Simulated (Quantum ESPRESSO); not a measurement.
# Bands by layer and vacuum level of the (210) face of fcc Al (12-atom slab), part 7 of 11

Aim: the bands that angle-resolved photoemission would see on the (210) face of fcc Al (12-atom slab), and the vacuum level.

Quantum ESPRESSO 7.5; DFT, PBEsol, plane waves, ultrasoft GBRV pseudopotentials, scalar-relativistic.

So far. Step 8 (Projected DOS and spectra): At the Fermi level the DOS is 5.34 states/eV a cell, and on the broadened curves Al 3p holds 69 % of the total there.

## 9. Bands by layer (continued)

States with weight above 0.08 nearest the zero at (½,0) of the zone, within the window kept, -8.0 to 2.6 eV (levels that the program groups as degenerate share a row):

```
E (eV)  weight, total  weight, top  weight, middle
 -1.86           1.00         0.29            0.05
 -1.42           1.00         0.37            0.13
 -1.27           1.00         0.10            0.40
 -0.71           1.00         0.36            0.14
 -0.65           1.00         0.33            0.27
 -0.39           1.00         0.27            0.06
  0.69           1.00         0.35            0.20
  0.98           1.00         0.26            0.13
  1.12           1.00         0.30            0.16
  1.54           1.00         0.33            0.19
```

States with weight above 0.08 nearest the zero at Γ of the zone, within the window kept, -8.0 to 2.6 eV (levels that the program groups as degenerate share a row):

```
E (eV)  weight, total  weight, top  weight, middle
 -1.00           1.00         0.12            0.38
 -0.97           1.00         0.10            0.39
 -0.69           1.00         0.34            0.11
 -0.27           1.00         0.30            0.05
 -0.17           1.00         0.22            0.16
 -0.14           1.00         0.27            0.06
  0.26           1.00         0.25            0.20
  0.42           1.00         0.12            0.37
  0.64           1.00         0.15            0.33
  0.85           1.00         0.33            0.26
```

States with weight above 0.08 nearest the zero at (0,½) of the zone, within the window kept, -8.0 to 2.6 eV (levels that the program groups as degenerate share a row):

```
E (eV)  weight, total  weight, top  weight, middle
 -1.81           1.00         0.29            0.18
 -0.93           1.00         0.28            0.14
 -0.71           1.00         0.30            0.12
 -0.41           1.00         0.35            0.14
  0.24           1.00         0.34            0.15
  0.98           1.00         0.30            0.15
  0.99           1.00         0.26            0.20
  1.62           1.00         0.33            0.12
  2.10           1.00         0.17            0.31
  2.38           1.00         0.15            0.33
```

States with weight above 0.08 nearest the zero at (½,½) of the zone, within the window kept, -8.0 to 2.6 eV (levels that the program groups as degenerate share a row):

```
E (eV)  weight, total  weight, top  weight, middle
 -1.81           1.00         0.29            0.18
 -0.93           1.00         0.28            0.14
 -0.71           1.00         0.30            0.12
 -0.41           1.00         0.35            0.14
  0.24           1.00         0.34            0.15
  0.98           1.00         0.30            0.15
  0.99           1.00         0.26            0.20
  1.62           1.00         0.33            0.12
  2.10           1.00         0.17            0.31
  2.38           1.00         0.15            0.33
```

## 10. Before relaxation: self-consistent run

The unrelaxed cell shows how much of the result comes from relaxation.

Contents of scf.in:

```
&control
  calculation = 'scf'
  prefix = 'pes'
  outdir = './tmp'
  pseudo_dir = './pp'
  tprnfor = .true.
/
&system
  ibrav = 0
  nat = 12
  ntyp = 1
  ecutwfc = 40.0
  ecutrho = 200.0
  occupations = 'smearing'
  nbnd = 29
  smearing = 'fd'
  degauss = 0.00367
/
&electrons
  conv_thr = 1.2e-08
  mixing_beta = 0.3
  electron_maxstep = 120
  mixing_mode = 'local-TF'
/
ATOMIC_SPECIES
Al 26.9815 al_pbesol_v1.uspp.F.UPF
CELL_PARAMETERS angstrom
 4.959739079 0.000000000 0.000000000
 -8.266231798 3.696771244 0.000000000
 0.000000000 0.000000000 23.960723567
ATOMIC_POSITIONS crystal
Al 1.000000000 0.316666667 0.707855233
Al 1.000000000 0.016666667 0.670063373
Al 1.000000000 0.716666667 0.632271512
Al 1.000000000 0.416666667 0.594479651
Al 1.000000000 0.116666667 0.556687791
Al 1.000000000 0.816666667 0.518895930
Al 1.000000000 0.516666667 0.481104070
Al 1.000000000 0.216666667 0.443312209
Al 1.000000000 0.916666667 0.405520349
Al 1.000000000 0.616666667 0.367728488
Al 1.000000000 0.316666667 0.329936627
Al 1.000000000 0.016666667 0.292144767
K_POINTS automatic
18 18 1 0 0 0
```

Run with:

```bash
> OMP_NUM_THREADS=1 mpirun -n 8 pw.x -nk 8 -in scf.in > scf.out
```

The log of the run:

```text
[banner, memory and clock lines left out]
Program PWSCF v.7.5 starts

          URL

     Message from routine setup:
     using ibrav=0 with symmetry is DISCOURAGED, use correct ibrav instead

     G-vector sticks info

     bravais-lattice index     =            0
     lattice parameter (alat)  =       9.3725  a.u.
     unit-cell volume          =    2964.6808 (a.u.)^3
     number of atoms/cell      =           12
     number of atomic types    =            1
     number of electrons       =        36.00
     number of Kohn-Sham states=           29
     kinetic-energy cutoff     =      40.0000  Ry
     charge density cutoff     =     200.0000  Ry
     scf convergence threshold =      1.2E-08
     mixing beta               =       0.3000
     number of iterations used =            8  local-TF  mixing
     Exchange-correlation= SLA  PW   PSX  PSC
                           (   1   4  10   8   0   0   0)

     celldm(1)=   9.372549  celldm(2)=   0.000000  celldm(3)=   0.000000
     celldm(4)=   0.000000  celldm(5)=   0.000000  celldm(6)=   0.000000

     crystal axes: (cart. coord. in units of alat)
               a(1) = (   1.000000   0.000000   0.000000 )
               a(2) = (  -1.666667   0.745356   0.000000 )
               a(3) = (   0.000000   0.000000   4.831045 )

     reciprocal axes: (cart. coord. in units 2 pi/alat)
               b(1) = (  1.000000  2.236068 -0.000000 )
               b(2) = (  0.000000  1.341641  0.000000 )
               b(3) = (  0.000000 -0.000000  0.206995 )

     PseudoPot. # 1 for Al read from file:
     ./pp/al_pbesol_v1.uspp.F.UPF
     Pseudo is Ultrasoft + core correction, Zval =  3.0
     Generated by new atomic code, or converted to UPF format
     Using radial grid of  893 points,  3 beta functions with:
                l(1) =   0
                l(2) =   1
                l(3) =   2
     Q(r) pseudized with  8 coefficients,  rinner =    0.900   0.900   0.900
                                                       0.900   0.900

     atomic species   valence    mass     pseudopotential
     Al                3.00    26.98150     Al( 1.00)

      2 Sym. Ops., with inversion, found ( 1 have fractional translation)

   Cartesian axes

     site n.     atom                  positions (alat units)
         1        Al     tau(   1) = (   0.4722222   0.2360294   3.4196806  )
         2        Al     tau(   2) = (   0.9722222   0.0124226   3.2371064  )
         3        Al     tau(   3) = (  -0.1944444   0.5341718   3.0545322  )
         4        Al     tau(   4) = (   0.3055556   0.3105650   2.8719581  )
         5        Al     tau(   5) = (   0.8055556   0.0869582   2.6893839  )
         6        Al     tau(   6) = (  -0.3611111   0.6087074   2.5068097  )
         7        Al     tau(   7) = (   0.1388889   0.3851006   2.3242355  )
         8        Al     tau(   8) = (   0.6388889   0.1614938   2.1416613  )
         9        Al     tau(   9) = (  -0.5277778   0.6832430   1.9590871  )
        10        Al     tau(  10) = (  -0.0277778   0.4596362   1.7765129  )
        11        Al     tau(  11) = (   0.4722222   0.2360294   1.5939388  )
        12        Al     tau(  12) = (   0.9722222   0.0124226   1.4113646  )

     number of k points=   164  Fermi-Dirac smearing, width (Ry)=  0.0037

     Number of k-points >= 100: set verbosity='high' to print them.

     Dense  grid:   141609 G-vectors     FFT dimensions: (  45,  81, 216)

     Smooth grid:   101407 G-vectors     FFT dimensions: (  40,  72, 192)

     Initial potential from superposition of free atoms

     starting charge      35.9718, renormalised to      36.0000

     negative rho (up, down):  2.774E-04 0.000E+00
     Starting wfcs are   48 randomized atomic wfcs

     per-process dynamical memory:   260.7 Mb

     Self-consistent Calculation

     iteration #  1     ecut=    40.00 Ry     beta= 0.30
     Davidson diagonalization with overlap
     ethr =  1.00E-02,  avg # of iterations =  3.0

     negative rho (up, down):  1.625E-05 0.000E+00

     total energy              =     -79.82786916 Ry
     estimated scf accuracy    <       1.29450107 Ry

     iteration #  2     ecut=    40.00 Ry     beta= 0.30
     Davidson diagonalization with overlap
     ethr =  3.60E-03,  avg # of iterations =  1.0

     negative rho (up, down):  3.266E-06 0.000E+00

     total energy              =     -79.71216949 Ry
     estimated scf accuracy    <       0.79813256 Ry

     iteration #  3     ecut=    40.00 Ry     beta= 0.30
     Davidson diagonalization with overlap
     ethr =  2.22E-03,  avg # of iterations =  1.1

     total energy              =     -79.76656660 Ry
     estimated scf accuracy    <       0.02558766 Ry

     iteration #  4     ecut=    40.00 Ry     beta= 0.30
     Davidson diagonalization with overlap
     ethr =  7.11E-05,  avg # of iterations =  7.5

     negative rho (up, down):  1.813E-03 0.000E+00

     total energy              =     -79.76470691 Ry
     estimated scf accuracy    <       0.02289430 Ry

     iteration #  5     ecut=    40.00 Ry     beta= 0.30
     Davidson diagonalization with overlap
     ethr =  6.36E-05,  avg # of iterations =  1.1

     negative rho (up, down):  1.720E-03 0.000E+00

     total energy              =     -79.76548649 Ry
     estimated scf accuracy    <       0.01268168 Ry

     iteration #  6     ecut=    40.00 Ry     beta= 0.30
     Davidson diagonalization with overlap
     ethr =  3.52E-05,  avg # of iterations =  1.1

     negative rho (up, down):  7.468E-07 0.000E+00

     total energy              =     -79.76437677 Ry
     estimated scf accuracy    <       0.00857822 Ry

     iteration #  7     ecut=    40.00 Ry     beta= 0.30
     Davidson diagonalization with overlap
     ethr =  2.38E-05,  avg # of iterations =  2.3

     negative rho (up, down):  3.147E-06 0.000E+00

     total energy              =     -79.76421797 Ry
     estimated scf accuracy    <       0.00286494 Ry

     iteration #  8     ecut=    40.00 Ry     beta= 0.30
     Davidson diagonalization with overlap
     ethr =  7.96E-06,  avg # of iterations =  3.4

     negative rho (up, down):  4.960E-03 0.000E+00

     total energy              =     -79.76378417 Ry
     estimated scf accuracy    <       0.00300384 Ry

     iteration #  9     ecut=    40.00 Ry     beta= 0.30
     Davidson diagonalization with overlap
     ethr =  7.96E-06,  avg # of iterations =  3.9

     negative rho (up, down):  6.684E-03 0.000E+00

     total energy              =     -79.76427320 Ry
     estimated scf accuracy    <       0.00026928 Ry

     iteration # 10     ecut=    40.00 Ry     beta= 0.30
     Davidson diagonalization with overlap
     c_bands:  1 eigenvalues not converged
     ethr =  7.48E-07,  avg # of iterations =  5.8

     negative rho (up, down):  7.984E-04 0.000E+00

     total energy              =     -79.76431551 Ry
     estimated scf accuracy    <       0.00036410 Ry

     iteration # 11     ecut=    40.00 Ry     beta= 0.30
     Davidson diagonalization with overlap
     ethr =  7.48E-07,  avg # of iterations =  2.4

     negative rho (up, down):  4.370E-04 0.000E+00

     total energy              =     -79.76435734 Ry
     estimated scf accuracy    <       0.00010112 Ry

     iteration # 12     ecut=    40.00 Ry     beta= 0.30
     Davidson diagonalization with overlap
     ethr =  2.81E-07,  avg # of iterations =  1.8

     negative rho (up, down):  2.700E-04 0.000E+00

     total energy              =     -79.76436786 Ry
     estimated scf accuracy    <       0.00000729 Ry

     iteration # 13     ecut=    40.00 Ry     beta= 0.30
     Davidson diagonalization with overlap
     ethr =  2.03E-08,  avg # of iterations =  2.2

     negative rho (up, down):  3.373E-04 0.000E+00

     total energy              =     -79.76437434 Ry
     estimated scf accuracy    <       0.00000169 Ry

     iteration # 14     ecut=    40.00 Ry     beta= 0.30
     Davidson diagonalization with overlap
     ethr =  4.69E-09,  avg # of iterations =  2.1

     negative rho (up, down):  3.579E-04 0.000E+00

     total energy              =     -79.76437480 Ry
     estimated scf accuracy    <       0.00000021 Ry

     iteration # 15     ecut=    40.00 Ry     beta= 0.30
     Davidson diagonalization with overlap
     ethr =  5.87E-10,  avg # of iterations =  2.7

     negative rho (up, down):  3.570E-04 0.000E+00

     total energy              =     -79.76437498 Ry
     estimated scf accuracy    <       0.00000033 Ry

     iteration # 16     ecut=    40.00 Ry     beta= 0.30
     Davidson diagonalization with overlap
     ethr =  5.87E-10,  avg # of iterations =  2.0

     negative rho (up, down):  3.628E-04 0.000E+00

     End of self-consistent calculation

     Number of k-points >= 100: set verbosity='high' to print the bands.

     the Fermi energy is     1.2048 ev

!    total energy              =     -79.76437498 Ry
     estimated scf accuracy    <          4.4E-09 Ry
     smearing contrib. (-TS)   =      -0.00319234 Ry
     internal energy E=F+TS    =     -79.76118264 Ry

     The total energy is F=E-TS. E is the sum of the following terms:
     one-electron contribution =    -514.25371933 Ry
     hartree contribution      =     266.37181352 Ry
     xc contribution           =     -50.41139247 Ry
     ewald contribution        =     218.53211564 Ry

     convergence has been achieved in  16 iterations

     negative rho (up, down):  3.628E-04 0.000E+00

     Forces acting on atoms (cartesian axes, Ry/au):

     atom    1 type  1   force =    -0.00081390    0.00036447   -0.01419060
     atom    2 type  1   force =    -0.00159511    0.00071291    0.00957633
     atom    3 type  1   force =     0.00085981   -0.00038491    0.00214524
     atom    4 type  1   force =    -0.00178182    0.00079790    0.00175782
     atom    5 type  1   force =     0.00028020   -0.00012560   -0.00117979
     atom    6 type  1   force =     0.00265613   -0.00118850    0.00029932
     atom    7 type  1   force =    -0.00265613    0.00118850   -0.00029932
     atom    8 type  1   force =    -0.00028020    0.00012560    0.00117979
     atom    9 type  1   force =     0.00178182   -0.00079790   -0.00175782
     atom   10 type  1   force =    -0.00085981    0.00038491   -0.00214524
     atom   11 type  1   force =     0.00159511   -0.00071291   -0.00957633
     atom   12 type  1   force =     0.00081390   -0.00036447    0.01419060

     Total force =     0.025273     Total SCF correction =     0.000025

     XML data file, charge density, pseudopotentials, collected wavefunctions

                                        0.00s GPU  (    1290 calls)
```

Wall time 8.2 min (8 MPI ranks of Arm Neoverse V1, shared host).

This step gave:

```
free energy : -1085.2496 eV
```

## 11. Before relaxation: planar potential

pp.x writes the bare plus Hartree potential and average.x takes its planar mean, whose flat part in the vacuum is the vacuum level.

Contents of pp.in:

```
&inputpp
  prefix = 'pes'
  outdir = './tmp'
  filplot = 'v.dat'
  plot_num = 11
/
```

Contents of average.in:

```
1
v.dat
1.0
400
3
3.779
```

Run with:

```bash
> OMP_NUM_THREADS=1 pp.x -in pp.in > pp.out
> OMP_NUM_THREADS=1 average.x < average.in > average.out
```

The log of the run:

```text
[banner, memory and clock lines left out]
Program POST-PROC v.7.5 starts

          URL

     ./tmp/pes.save/

     IMPORTANT: XC functional enforced from input :
     Exchange-correlation= PBESOL
                           (   1   4  10   8   0   0   0)
     Any further DFT definition will be discarded
     Please, verify this is what you really want

     G-vector sticks info

     negative rho (up, down):  3.628E-04 0.000E+00

     Calling punch_plot, plot_num =  11
     Writing data to file  v.dat
     Message from routine chdens:
     namelist plot not found or invalid, exiting
```

It took 2.4 s on 1 MPI rank.

Numbers from this step:

| Item | Value |
| --- | --- |
| work function, upper face | 4.344 eV |
| work function, lower face | 4.344 eV |

From the Fermi level. The planar mean, electrostatic potential by z:

```
z (Å)  planar mean, electrostatic potential (eV)
    0                                       4.34
    2                                       4.34
    4                                       4.33
    6                                       2.46
    8                                      -6.52
   10                                      -6.59
   12                                      -6.55
   14                                      -6.60
   16                                      -6.51
   18                                       2.62
   20                                       4.33
   22                                       4.34
```

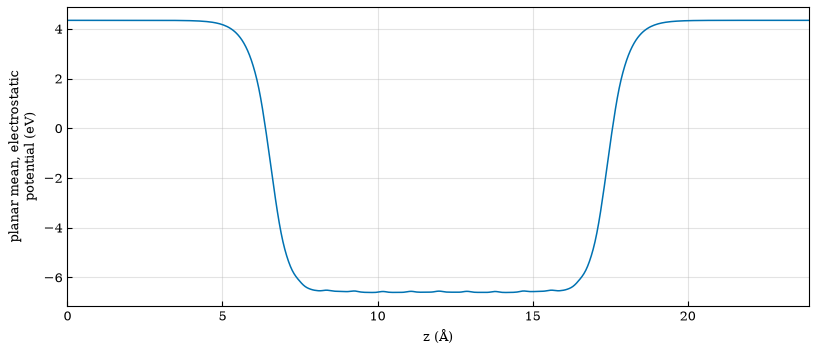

Planar mean, electrostatic potential against z.

(Part 7 of 11 ends here.)

[Logs are printed without paths, hosts, clocks, repeated set-up lines and the standing remarks that a program may print on its own settings, such as how far it seeks lower states.]

[Hosts, paths, dates, database ids (printed as entryN), source tags and the programs' standing remarks are cut or masked in the printed files.]

[Maps of the electrostatic potential energy from the unnamed code leave out the sawtooth potential of an applied field or a dipole correction, so their vacuum need not be flat; work functions include it.]
